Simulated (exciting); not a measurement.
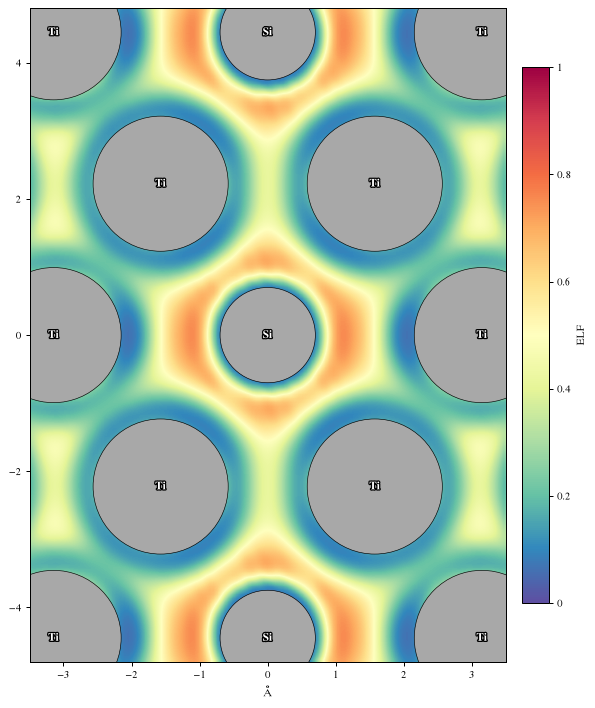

Figure 1: Ti3Si. ELF on the (110) plane of the conventional cell. Grey discs cover the atomic cores.

Space group Fm-3m; a structure from a database of computed crystals, not necessarily the ambient phase; spin-polarised.

All numbers below come from exciting, Kohn-Sham DFT of a periodic cell, PBEsol, all-electron LAPW+lo, shipped species files.

What do the fields say about this system?

Answer. The plane passes through Ti and Si nuclei.
Ti–Ti (2.72 Å): the ELF is about 0.20 at the midpoint (no shared electron pair shows on this line).
Ti–Si (2.72 Å): the ELF peaks at about 0.60 in the valence shell of Si, 1.1 Å from its nucleus, and is about 0.30 at the midpoint.
Ti–Si (3.14 Å): the ELF peaks at about 0.75 in the valence shell of Si, 1.1 Å from its nucleus, and is about 0.50 at the midpoint.

The PBEsol single point behind this (4 atoms in its input) took 4.2 min of wall time on one thread of Intel Xeon Platinum 8259CL (Skylake/Cascade Lake). The command was `OMP_NUM_THREADS=1 exciting_smp`. The host was shared with other jobs, which can slow a run.
